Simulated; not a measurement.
**Run report: NaAl12Ru6, single-point calculation**

- system: NaAl12Ru6 (slab, 19 atoms in the cell)
- method: DFT, PBE, plane waves, PAW, no spin polarisation

The structure derives from a Materials Project entry. Figures and captions count atoms from 1; the log counts them from 0 in places.

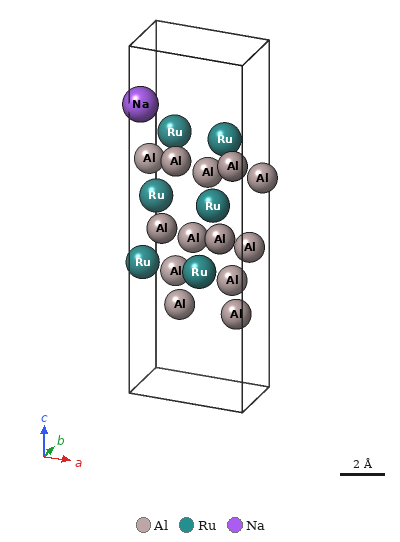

Figure 1. The structure as given in the input (spheres-only view of the cell of the calculation, with the vacuum cut short, seen slightly off an axis). An atom can appear more than once, as a periodic image.

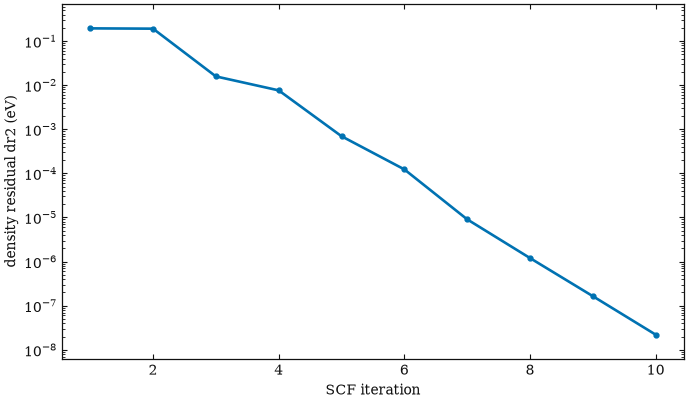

Figure 2. Convergence of the self-consistent field: density residual dr2 against the SCF iteration. The residual falls at every step.

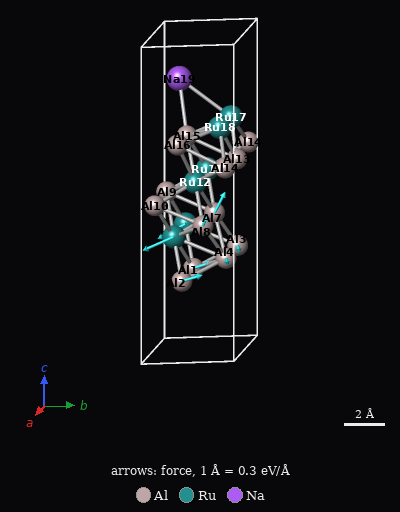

Figure 3. Forces on the atoms as teal arrows (ball-and-stick view of the cell of the calculation, with the vacuum cut short, seen slightly off an axis; atoms are numbered from 1 in the order of the input); the smallest are left out. The largest act on Ru6 (0.55 eV/Å); Ru5 (0.50 eV/Å); Al7 (0.37 eV/Å); Al2 (0.34 eV/Å), among others. The geometry is not a stationary point of this energy.

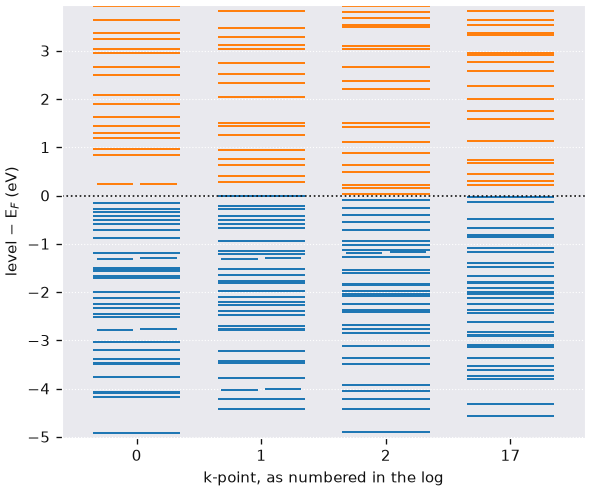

Figure 4. Kohn–Sham levels near the Fermi level (dotted) at the few k-points that the log prints; levels within 0.02 eV of each other stand side by side. The system is metallic on the full mesh.

The input that produced these results follows, with the program's output.

Input
```yaml
crystal:
  lattice:
    - [6.2994268392, 0.0, 0.0]
    - [-1.5748567098, 4.5204365619, 0.0]
    - [0.0, 0.0, 26.85145429]
  atoms:
    - { symbol: Al, position: [0.350351162, 0.4014046481, 0.316556411] }
    - { symbol: Al, position: [0.850351162, 0.4014046481, 0.316556411] }
    - { symbol: Al, position: [0.2103352326, 0.8413409303, 0.3515999813] }
    - { symbol: Al, position: [0.7103352326, 0.8413409303, 0.3515999813] }
    - { symbol: Ru, position: [0.0606863946, 0.2427455785, 0.3890545025] }
    - { symbol: Ru, position: [0.5606863946, 0.2427455785, 0.3890545025] }
    - { symbol: Al, position: [0.4110375567, 0.6441502266, 0.4265090236] }
    - { symbol: Al, position: [0.9110375567, 0.6441502266, 0.4265090236] }
    - { symbol: Al, position: [0.2667113279, 0.0903199732, 0.4629467389] }
    - { symbol: Al, position: [0.7788141304, 0.0920878917, 0.4617512887] }
    - { symbol: Ru, position: [0.1212875123, 0.492319657, 0.498085865] }
    - { symbol: Ru, position: [0.623746231, 0.4887137738, 0.4975892462] }
    - { symbol: Al, position: [0.481999713, 0.8999338299, 0.5331208868] }
    - { symbol: Al, position: [0.9658938889, 0.8954517927, 0.5401349562] }
    - { symbol: Al, position: [0.3349632174, 0.3257289839, 0.5739209645] }
    - { symbol: Al, position: [0.8298142548, 0.3496493624, 0.5809770182] }
    - { symbol: Ru, position: [0.2176241883, 0.7716902505, 0.6023170021] }
    - { symbol: Ru, position: [0.6625980041, 0.7632235736, 0.6044652864] }
    - { symbol: Na, position: [0.0572208867, 1.1746547672, 0.6723132056] }
basis:
  ecutwfc: 420
kpoints:
  mp_grid: { grid: [5, 7, 1] }
hamiltonian:
  xc: pbe
scf:
  occupations: { method: methfessel_paxton, width: 0.15 }
output:
  forces: true
  eigenvalues: true
efield:
  axis: 3
  dipole_correction: true
  ramp_width: 0.04
```

Command:
```bash
dft run input.yaml --threads 2 --pin off --max-ram 5120MiB --backend cpu --events-out ev --progress --plain --runs-dir out
```

The program's output
```
Engine: dft, x86_64-unknown-linux-gnu
Pseudopotentials: kind: paw
Pseudopotential: Al, paw, valence charge 3, recommended cutoff 420 eV (normal), Al.paw
Pseudopotential: Ru, paw, valence charge 16, recommended cutoff 420 eV (normal), Ru.paw
Pseudopotential: Na, paw, valence charge 9, recommended cutoff 420 eV (normal), Na.paw
Functional definition: PBE
  parameter kappa = 0.804
  parameter beta = 0.06672455060314922
  exchange = pbe_x(kappa = kappa, mu = beta*pi^2/3)
  correlation = pbe_c(beta = beta)
Crystal: 19 atoms, lattice volume = 764.626 Å³
Basis set: ecut = 420 eV, 14845 PW (Γ), exchange–correlation on 90×64×360 points (8 copies of the dense FFT grid, shifted against one another)
Bands: 90, of which v1, the nominal top of the filled ones, is band 71 counted from 1 (70 counted from 0)
Symmetry: 1 space group operations
Space group: P1 (ITA 1), of the structure as read, at distance tolerance 9.1e-5 Å
k-points: 18 of 35 (time reversal used)
Non-local potential: Al, projectors of the file, l = 0: 2, l = 1: 2, l = 2: 1
Non-local potential: Ru, projectors of the file, l = 0: 3, l = 1: 2, l = 2: 2, l = 3: 1
Non-local potential: Na, projectors of the file, l = 0: 3, l = 1: 2, l = 2: 1
PAW form: soft (Blöchl's): semilocal exchange-correlation on the pseudo side does not see the compensation charge
PAW one-centre angular grid: Al, 110 points (default); XC on 64 Gauss nodes
PAW one-centre angular grid: Ru, 590 points (default); XC on 64 Gauss nodes
PAW one-centre angular grid: Na, 110 points (default); XC on 64 Gauss nodes
Initial density: superposition of atomic densities (neutral atoms: chi_scale 0, normalization atom), corrected by the library's trained network
Initial wavefunctions: pseudopotential atomic-orbital guess
Functional: x = pbe(κ = 0.804, μ = 0.2195149727645171), c = pbe(β = 0.06672455060314922)
SCF iter   1: F=—  HF=-43211.707548 eV  |F-HF|=—  |Δ(HF+E_count)|=         —  Δρ=4.13e-3  dr2=1.94e-1  ethr=1.77e-3  p=0.239 e·Å  D=5.67e-2 V/Å  ΔV_dip=-1.52 eV  dr2_dipole=2.17e-2  V_vac-E_F(+/−)=2.65/4.17 eV  ⟨swp⟩=9.1  Hψ=8137  notcnv=0
efield: sawtooth ramp at fractional position 0.9744 (placed from the atoms, in the widest stretch of the axis that holds none; the zero of the levels goes with the place), width 0.0400; the density the first Hamiltonian is built on has a dipole p = 0.239 e·Å; the dipole correction subtracts the counter field D = 5.67e-2 V/Å, which shifts the + side's vacuum level by -1.52 eV against the − side's; the planar-averaged density in the ramp window peaks in size at 8.2e-6 e/Å³
preconditioner: auto → LDOS  [metal: Δε(μ)=0.020 eV  Ē_g=5.405 eV  σ=0.150 eV  W_gap=0.11  n_scr=108 (ndim 8)  ℏωp=12.4 eV  f_vac=0.550  D(μ)=7.59/eV (n_scr^D=24)  β→1.0]
SCF iter   2: F=—  HF=-43211.700376 eV  |F-HF|=—  |Δ(HF+E_count)|=   7.17e-3  S|Δr|=    0.00e0  Δρ=2.70e-3  dr2=1.91e-1  ethr=1.37e-4  p=0.258 e·Å  D=6.11e-2 V/Å  ΔV_dip=-1.64 eV  dr2_dipole=4.57e-2  V_vac-E_F(+/−)=2.61/4.25 eV  ⟨swp⟩=2.6  Hψ=3050  notcnv=0  defer=108
SCF iter   3: F=—  HF=-43211.692364 eV  |F-HF|=—  |Δ(HF+E_count)|=   8.01e-3  S|Δr|=    0.00e0  Δρ=1.03e-3  dr2=1.58e-2  ethr=1.35e-4  p=0.261 e·Å  D=6.17e-2 V/Å  ΔV_dip=-1.66 eV  dr2_dipole=1.05e-3  V_vac-E_F(+/−)=2.60/4.26 eV  ⟨swp⟩=2.3  Hψ=2015  notcnv=0  defer=108
SCF iter   4: F=—  HF=-43211.692424 eV  |F-HF|=—  |Δ(HF+E_count)|=   6.05e-5  S|Δr|=    0.00e0  Δρ=7.90e-4  dr2=7.62e-3  ethr=1.12e-5  p=0.266 e·Å  D=6.29e-2 V/Å  ΔV_dip=-1.69 eV  dr2_dipole=3.12e-6  V_vac-E_F(+/−)=2.57/4.26 eV  ⟨swp⟩=2.4  Hψ=2504  notcnv=0  defer=108
SCF iter   5: F=—  HF=-43211.691548 eV  |F-HF|=—  |Δ(HF+E_count)|=   8.77e-4  S|Δr|=    0.00e0  Δρ=2.37e-4  dr2=6.95e-4  ethr=5.41e-6  p=0.266 e·Å  D=6.30e-2 V/Å  ΔV_dip=-1.69 eV  dr2_dipole=4.96e-5  V_vac-E_F(+/−)=2.57/4.26 eV  ⟨swp⟩=2.0  Hψ=2060  notcnv=0  defer=108
SCF iter   6: F=—  HF=-43211.691504 eV  |F-HF|=—  |Δ(HF+E_count)|=   4.36e-5  S|Δr|=    0.00e0  Δρ=8.84e-5  dr2=1.23e-4  ethr=4.93e-7  p=0.267 e·Å  D=6.31e-2 V/Å  ΔV_dip=-1.69 eV  dr2_dipole=1.06e-5  V_vac-E_F(+/−)=2.57/4.26 eV  ⟨swp⟩=2.1  Hψ=2351  notcnv=0  defer=108
SCF iter   7: F=—  HF=-43211.691498 eV  |F-HF|=—  |Δ(HF+E_count)|=   6.34e-6  S|Δr|=    0.00e0  Δρ=2.43e-5  dr2=9.06e-6  ethr=8.73e-8  p=0.267 e·Å  D=6.32e-2 V/Å  ΔV_dip=-1.70 eV  dr2_dipole=3.35e-7  V_vac-E_F(+/−)=2.57/4.26 eV  ⟨swp⟩=2.1  Hψ=2223  notcnv=0  defer=108
SCF iter   8: F=—  HF=-43211.691485 eV  |F-HF|=—  |Δ(HF+E_count)|=   1.31e-5  S|Δr|=    0.00e0  Δρ=8.61e-6  dr2=1.20e-6  ethr=6.43e-9  p=0.267 e·Å  D=6.32e-2 V/Å  ΔV_dip=-1.70 eV  dr2_dipole=3.79e-9  V_vac-E_F(+/−)=2.57/4.26 eV  ⟨swp⟩=2.2  Hψ=2607  notcnv=0  defer=76
SCF iter   9: F=—  HF=-43211.691485 eV  |F-HF|=—  |Δ(HF+E_count)|=   4.29e-7  S|Δr|=    0.00e0  Δρ=2.98e-6  dr2=1.64e-7  ethr=8.52e-10  p=0.267 e·Å  D=6.32e-2 V/Å  ΔV_dip=-1.70 eV  dr2_dipole=9.18e-9  V_vac-E_F(+/−)=2.57/4.26 eV  ⟨swp⟩=2.0  Hψ=2141  notcnv=0  defer=76
SCF iter  10: F=-43211.691485 eV  HF=-43211.691485 eV  |F-HF|=5.44e-8  |Δ(HF+E_count)|=   1.25e-7  S|Δr|=    0.00e0  Δρ=1.20e-6  dr2=2.20e-8  ethr=7.09e-11  p=0.267 e·Å  D=6.32e-2 V/Å  ΔV_dip=-1.70 eV  dr2_dipole=5.43e-11  V_vac-E_F(+/−)=2.57/4.26 eV  ⟨swp⟩=22.2  Hψ=8767  notcnv=0
SCF 1 converged in 10 iterations: F = -43211.691485 eV  dr2 = 2.20e-8
  greatest PAW one-centre occupation: 0.999 electrons in one spin orbital (limit 2), on the Na atom at site 18 (counted from 0), in its partial waves of l = 0
SCF converged after 10 iterations
Stability not checked: this state was not tested for a lower state beside it, because cold or Methfessel-Paxton smearing, or corrected tetrahedra, fill the levels in a way that the test cannot read (fill_not_monotonic; see scf.lower_state_search)
Free energy (F): -43211.691485 eV
Harris-Foulkes:  -43211.691485 eV  (|F-HF|=5.44e-8)
Internal energy: -43211.703466 eV  (E = F + TS)
E sigma→0 (E₀):  -43211.694480 eV
Entropy (-TS):   0.011981 eV (0.631 meV/atom)
Fermi energy:    2.438396 eV
Dipole field:    D = 0.063172 V/Å  (p = 0.266940 e·Å, saw-weighted, corrected)
Work function:   Φ+ = 2.5649 eV   Φ− = 4.2612 eV
Levels:          The Fermi level and band energies are counted from a zero that moves with the ramp; work functions are not
--- Per-component energies (eV) ---
  E_band       = -2560.265110
  E_kinetic    = 3498.528507
  E_local      = -133679.089979  (includes V_loc(G=0)·N_el)
  E_nonlocal   = 2306.696372
  E_hartree    = 64284.991071
  E_xc         = -1659.584724
  E_vxc        = -1832.921052  (∫ρ·V_xc dr)
  E_paw        = -26642.523636  (= ΣΔE_a)
  E_vpaw       = -1423.366860  (= ΣTr[D̂ρ^β])
  E_aug_tail   = -0.001098  (compensation charges beyond the density's cutoff)
  E_efield     = 0.008432  (sawtooth field / dipole correction)
  E_vefield    = -0.069852  (∫n·V_field dr)
  E_ewald      = 48679.271589
  E_smearing   = 0.011981  (= −TS)
  E_closure    = -0.000000  (closes the sum)
  Σ components = -43211.691485   (vs F -43211.691485, Δ=0.00e0)
--- Forces (eV/Å), atoms counted from 1 ---
  atom   1  Al     0.01645318     0.30759170     0.11417772
  atom   2  Al    -0.00990691     0.32381517     0.10826098
  atom   3  Al     0.00607611     0.02965141    -0.12466253
  atom   4  Al    -0.00545753     0.03540348    -0.11220777
  atom   5  Ru     0.01833625    -0.43614233    -0.25223499
  atom   6  Ru    -0.01965179    -0.49459864    -0.24080095
  atom   7  Al    -0.04049458     0.16012966     0.32799132
  atom   8  Al     0.03432899     0.07449628     0.18477368
  atom   9  Al    -0.00192830     0.00264356     0.00697706
  atom  10  Al     0.00243882     0.00395791     0.00633917
  atom  11  Ru     0.00032033    -0.00184404    -0.01800904
  atom  12  Ru     0.00047785    -0.00131859    -0.00919301
  atom  13  Al    -0.00148876    -0.00372204     0.00358594
  atom  14  Al     0.00036121     0.00387385     0.00195179
  atom  15  Al     0.00358268     0.00668251     0.01187392
  atom  16  Al     0.00271041     0.01132725     0.01230574
  atom  17  Ru     0.00534811    -0.00486785    -0.00070219
  atom  18  Ru    -0.01117926    -0.01628169    -0.01354821
  atom  19  Na    -0.00033033    -0.00080974    -0.00692696
  max |Σ_I F_I| component: 4.83e-5 eV/Å
--- Band table (eV; the first three rows and the last of 18) ---
  k-point 0: bands = ["-69.9794", "-69.9480", "-69.7562", "-69.7215", "-69.1625", "-69.0982", "-50.2506", "-40.1510", "-40.0307", "-40.0130", "-39.9846", "-39.9699", "-39.9239", "-39.8723", "-39.8341", "-39.7941", "-39.7490", "-39.7145", "-39.6758", "-39.3426", "-39.2642", "-39.1869", "-39.1317", "-39.1058", "-39.0573", "-22.1862", "-22.1678", "-22.1541", "-7.7468", "-6.5105", "-4.7790", "-4.0483", "-3.8925", "-3.3544", "-3.2768", "-3.2075", "-2.9019", "-2.4724", "-1.7270", "-1.6629", "-1.6391", "-1.3243", "-1.0610", "-1.0287", "-0.9501", "-0.7548", "-0.6027", "-0.3439", "-0.3338", "-0.0705", "-0.0199", "0.1119", "0.1982", "0.3057", "0.4465", "0.7300", "0.7775", "0.8686", "0.9184", "0.9410", "1.1278", "1.1443", "1.2564", "1.5683", "1.7332", "1.8558", "1.9415", "2.0238", "2.0909", "2.1518", "2.2738", "2.6698", "2.6877", "3.2722", "3.3959", "3.6231", "3.7341", "3.8864", "4.0621", "4.3333", "4.5264", "4.9442", "5.0920", "5.3830", "5.4819", "5.6882", "5.8137", "6.0866", "6.3688", "6.4903"]
  k-point 1: bands = ["-69.9794", "-69.9480", "-69.7562", "-69.7215", "-69.1625", "-69.0982", "-50.2506", "-40.1510", "-40.0308", "-40.0131", "-39.9846", "-39.9700", "-39.9239", "-39.8723", "-39.8341", "-39.7942", "-39.7491", "-39.7146", "-39.6759", "-39.3426", "-39.2642", "-39.1869", "-39.1318", "-39.1059", "-39.0573", "-22.1862", "-22.1678", "-22.1542", "-7.5896", "-6.3635", "-4.6801", "-4.1563", "-3.6879", "-3.3821", "-3.3214", "-3.2988", "-2.8969", "-2.7707", "-1.9820", "-1.7879", "-1.5862", "-1.5761", "-1.3367", "-1.0333", "-0.9813", "-0.7823", "-0.3580", "-0.3178", "-0.2683", "-0.0310", "0.0486", "0.1680", "0.2222", "0.3265", "0.4506", "0.6187", "0.6704", "0.7821", "0.9129", "1.1263", "1.1387", "1.2203", "1.2798", "1.4934", "1.7599", "1.8444", "1.9352", "2.0086", "2.1574", "2.2314", "2.4209", "2.7195", "2.8449", "3.0692", "3.1960", "3.3729", "3.6858", "3.8784", "3.9493", "4.4753", "4.7752", "4.9497", "5.1831", "5.4815", "5.5566", "5.7240", "5.9056", "6.2525", "6.4019", "6.5434"]
  k-point 2: bands = ["-69.9794", "-69.9480", "-69.7562", "-69.7215", "-69.1625", "-69.0981", "-50.2506", "-40.1510", "-40.0308", "-40.0133", "-39.9847", "-39.9701", "-39.9239", "-39.8723", "-39.8341", "-39.7942", "-39.7491", "-39.7149", "-39.6760", "-39.3426", "-39.2643", "-39.1869", "-39.1319", "-39.1063", "-39.0574", "-22.1862", "-22.1678", "-22.1545", "-7.1307", "-5.9446", "-4.5058", "-4.1887", "-4.0059", "-3.5623", "-3.4115", "-3.3506", "-3.2969", "-2.7281", "-2.4692", "-1.9848", "-1.7862", "-1.6092", "-1.4835", "-1.0548", "-0.9182", "-0.6870", "-0.4069", "-0.3179", "-0.2343", "0.0163", "0.0755", "0.1959", "0.3641", "0.4046", "0.4584", "0.5749", "0.6108", "0.8240", "0.8986", "1.1713", "1.2521", "1.2665", "1.3176", "1.4041", "1.4886", "1.7161", "1.8988", "2.0385", "2.1823", "2.3507", "2.4782", "2.5859", "2.6637", "2.9304", "3.0746", "3.3195", "3.5415", "3.8510", "3.9483", "4.6457", "4.8145", "5.1096", "5.4844", "5.5439", "5.9355", "5.9761", "6.1119", "6.2329", "6.3746", "6.7076"]
  k-point 17: bands = ["-69.9790", "-69.9484", "-69.7558", "-69.7219", "-69.1623", "-69.0983", "-50.2506", "-40.1128", "-40.0694", "-40.0119", "-39.9859", "-39.9693", "-39.9246", "-39.8429", "-39.8265", "-39.7992", "-39.7813", "-39.7139", "-39.6767", "-39.3321", "-39.2604", "-39.1887", "-39.1383", "-39.1073", "-39.0624", "-22.1862", "-22.1678", "-22.1542", "-7.1091", "-5.9199", "-5.8038", "-4.7468", "-4.3542", "-3.5875", "-3.2404", "-2.8452", "-2.6050", "-2.1242", "-1.8788", "-1.3573", "-1.3049", "-1.1870", "-1.0920", "-0.9283", "-0.7031", "-0.6663", "-0.4749", "-0.4430", "-0.3845", "-0.1913", "-0.0032", "0.0694", "0.1949", "0.3143", "0.3976", "0.4326", "0.5290", "0.6205", "0.6421", "0.7807", "0.9643", "1.0471", "1.2688", "1.3503", "1.5741", "1.6241", "1.7761", "1.9577", "2.2957", "2.4025", "2.6510", "2.7347", "2.8820", "3.1188", "3.1789", "3.5768", "4.0274", "4.1970", "4.4429", "4.7027", "5.0159", "5.2120", "5.3457", "5.3904", "5.7687", "5.8171", "5.9720", "6.0789", "6.2644", "6.4419"]
```

Summary

| quantity | value |
| --- | --- |
| outcome | converged |
| electrons treated | 141 |
| free energy | −43211.6915 eV |
| Fermi energy | 2.438 eV |
| gap on the k-point mesh | none (metallic) |
| largest force (length of the vector) | 0.550 eV/Å |
| hardware | 2 threads of Intel Xeon @ 2.70GHz, 189 GiB of memory available, shared host |
| wall time | 66 s (CPU time 2.2 min) |
| peak memory | 1.6 GiB |

Notes

Settings chosen away from the usual ones: scf.occupations.method set to methfessel_paxton (from gaussian); scf.occupations.width set to 0.15 (from 0.1).
